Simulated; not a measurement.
# Magnetic order in a calculation of EuPt₂

EuPt₂, cubic, space group Fd3̄m (No. 227). Collinear spins, PBEsol+U. Arrows show the moments; their direction in space is only a way to draw them. Other atoms are drawn small. Thin lines mark a cell that repeats in the calculation.

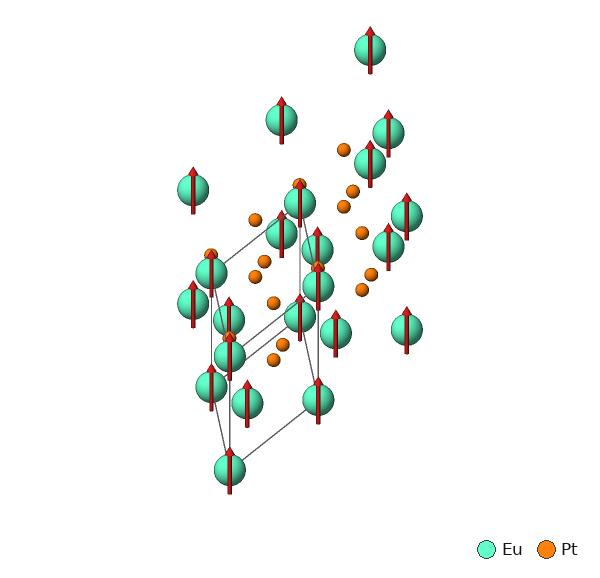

The Eu atoms carry 6.85 μB each, as the program attributes them to the atoms. All Eu moments point the same way: the order is ferromagnetic. Whether this order is the lowest in energy takes runs of other orders to tell.

Cost of the run (SCF, PBEsol+U, spin-polarised, EuPt2, 6 atoms, k-mesh 10×10×10, cutoff 420 eV): 31 s of wall time on 4 threads of Arm Neoverse V2, shared host.
